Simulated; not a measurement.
## Run report: Cu$_{3}$Cl$_{3}$ (charge +1), single-point calculation

System: Cu$_{3}$Cl$_{3}$, charge +1, multiplicity 2.
Method: UKS B3LYP-d3bjatm/6-31G*.

The geometry comes from this level: r2SCAN-D4/def2-SVP. Figures and captions count atoms from 1; the log counts them from 0 in places.

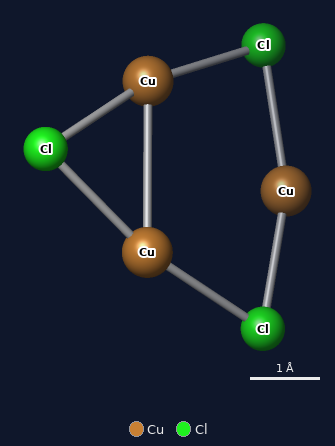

The input geometry (ball-and-stick view, seen at a tilt). Sticks mark near contacts.

Key numbers

| quantity | value |
| --- | --- |
| outcome | converged |
| total energy | −171467.7182 eV |
| mean-field energy | −171467.0675 eV |
| dispersion energy | −0.6507 eV |
| ⟨S²⟩ | 0.777 |
| SCF solution under orbital rotations | stable |
| largest force (length of the vector) | 1.111 eV/Å |
| hardware | 4 threads of Arm Neoverse V2, 23 GiB of memory available, shared host |
| wall time | 43 s (CPU time 2.7 min) |
| peak memory | 1.2 GiB |

Input file
```yaml
crystal:
  periodic: [false, false, false]
  atoms:
    - {symbol: Cu, position_ang: [-0.131157, -0.225813, 1.483765]}
    - {symbol: Cu, position_ang: [0.469030, 1.348762, -0.476760]}
    - {symbol: Cu, position_ang: [-0.350493, -1.181640, -1.057168]}
    - {symbol: Cl, position_ang: [0.224235, 0.413209, -2.424443]}
    - {symbol: Cl, position_ang: [-0.758360, -2.200607, 0.823852]}
    - {symbol: Cl, position_ang: [0.546744, 1.846080, 1.650755]}
basis:
  gaussian: {orbitals: "6-31G*", nuclear_model: gaussian}
total_charge: 1
magnetization: {spin_polarized: true, initial_magnetization: 1}
hamiltonian: {xc: {name: B3LYP}, dispersion: d3bjatm}
scf: {omitted_lower_state_checks: [starts]}
output: {forces: true}
```

Command:
```bash
dft run in.yaml --threads 4 --pin off --events-out ev --progress --plain --max-ram 4787MiB
```

What the program printed
```
Functional definition: B3LYP
  name "B3LYP"
  cite "Stephens, Devlin, Chabalowski & Frisch, J. Phys. Chem. 98, 11623 (1994) doi:10.1021/j100096a001"
  cite "Becke, Phys. Rev. A 38, 3098 (1988) doi:10.1103/PhysRevA.38.3098"
  cite "Lee, Yang & Parr, Phys. Rev. B 37, 785 (1988) doi:10.1103/PhysRevB.37.785"
  cite "Vosko, Wilk & Nusair, Can. J. Phys. 58, 1200 (1980) doi:10.1139/p80-159"
  parameter a0 = 0.2
  parameter ax = 0.72
  parameter ac = 0.81
  exchange = (1 - a0 - ax)*slater_x + ax*b88_x + a0*exact_x
  correlation = (1 - ac)*vwn_rpa_c + ac*lyp_c
these checks for a lower state are left out or cut short: starts
1470 factors; integrals over basis functions are off by at most 9.3e-4 eV
mean field evaluation 1: about -171446.3075 eV, gradient 9.0e1 eV
mean field evaluation 2: about -169879.8929 eV, gradient 6.0e2 eV
mean field evaluation 4: about -170689.9312 eV, gradient 4.2e2 eV
mean field evaluation 8: about -171453.6500 eV, gradient 7.2e1 eV
mean field evaluation 16: about -171467.0018 eV, gradient 1.8e0 eV
mean field evaluation 32: about -171467.0672 eV, gradient 3.1e-3 eV
mean field -171467.06721507 eV, -6301.2984956012 hartree, gradient 5.6e-6 eV, S^2 0.777274; 0 other end points of the search recorded, 0 dependent functions left out
the calculation of the forces begins
reference -171467.06749120 eV, -6301.2985057490 hartree; 69, 68 occupied and 96, 97 virtual orbitals, 1470 factors
Total energy: -171467.71819344 eV, -6301.3224186151 hartree
Atom 0 at    -0.131157    -0.225813     1.483765 Å, force     0.094974     0.160666    -1.094431 eV/Å
Atom 1 at     0.469030     1.348762    -0.476760 Å, force    -0.350458    -0.995461     0.346200 eV/Å
Atom 2 at    -0.350493    -1.181640    -1.057168 Å, force     0.210281     0.711208     0.636852 eV/Å
Atom 3 at     0.224235     0.413209    -2.424443 Å, force    -0.038688    -0.067185     0.556435 eV/Å
Atom 4 at    -0.758360    -2.200607     0.823852 Å, force     0.175657     0.510721    -0.159821 eV/Å
Atom 5 at     0.546744     1.846080     1.650755 Å, force    -0.091766    -0.319950    -0.285235 eV/Å
Dipole moment:     0.021428     0.062895     0.056301 e Å
Checks for a lower state left out: starts
```

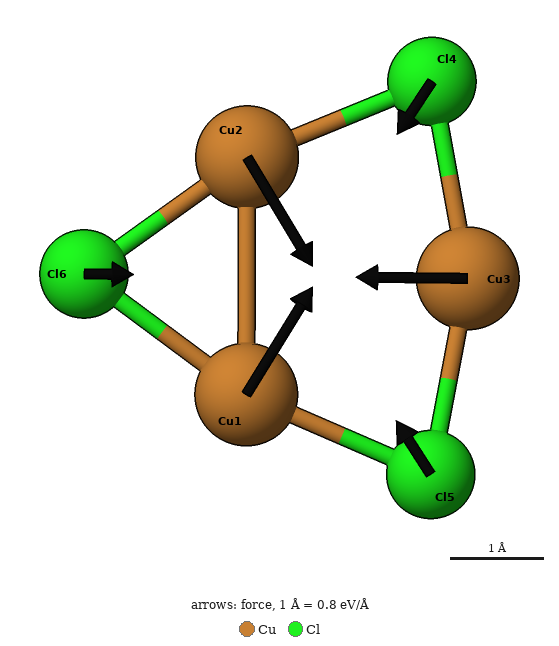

Forces on the atoms as black arrows (ball-and-stick view, seen on its broad side; atoms are numbered from 1 in the order of the input). The largest act on Cu1, Cu2 (1.11 eV/Å); Cu3 (0.98 eV/Å); Cl4, Cl5 (0.56 eV/Å); Cl6 (0.44 eV/Å). The geometry is not a stationary point of this energy.

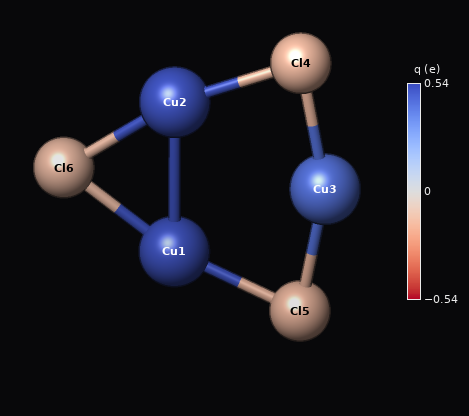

Mulliken charges, as the colour of each atom (ball-and-stick view, seen at a tilt; atoms are numbered from 1 in the order of the input). By element: Cu +0.43 to +0.51 and Cl −0.16 to −0.14 e.
